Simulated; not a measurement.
# NbH: crystal structure

NbH in the orthorhombic space group Cccm, with a = 3.449 Å, b = 4.798 Å and c = 4.901 Å. This is the relaxed structure, by PBEsol.

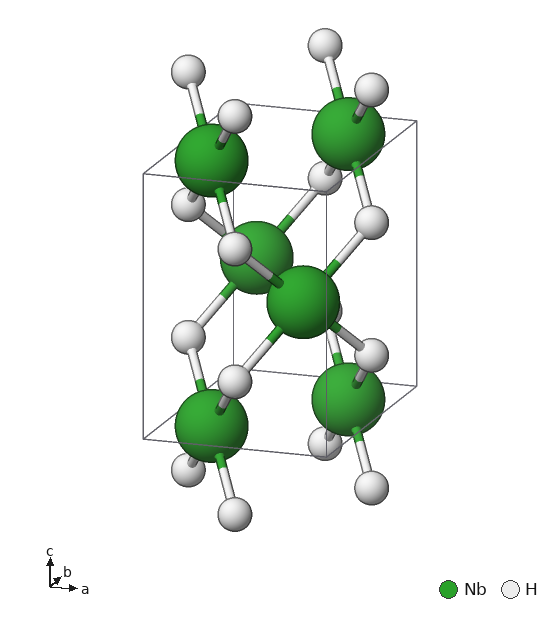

Thin lines mark the conventional cell. Atoms beyond the cell are drawn where they complete the neighbours of those inside.

Each Nb has four H neighbours, 1.92 Å away, in a flat square. Each H is bound to four Nb. Taken together, the bonds run through the whole crystal in three dimensions.

With 4 formula units in a cell of 81.1 Å³ the density is 7.69 g/cm³. The run says nothing on whether this crystal structure is the stable one.

The run (cell relaxation, PBEsol, NbH, 4 atoms, k-mesh 14×14×8, cutoff 1115.7 eV) took 6.6 min on 4 threads of Arm Neoverse N1, shared host.
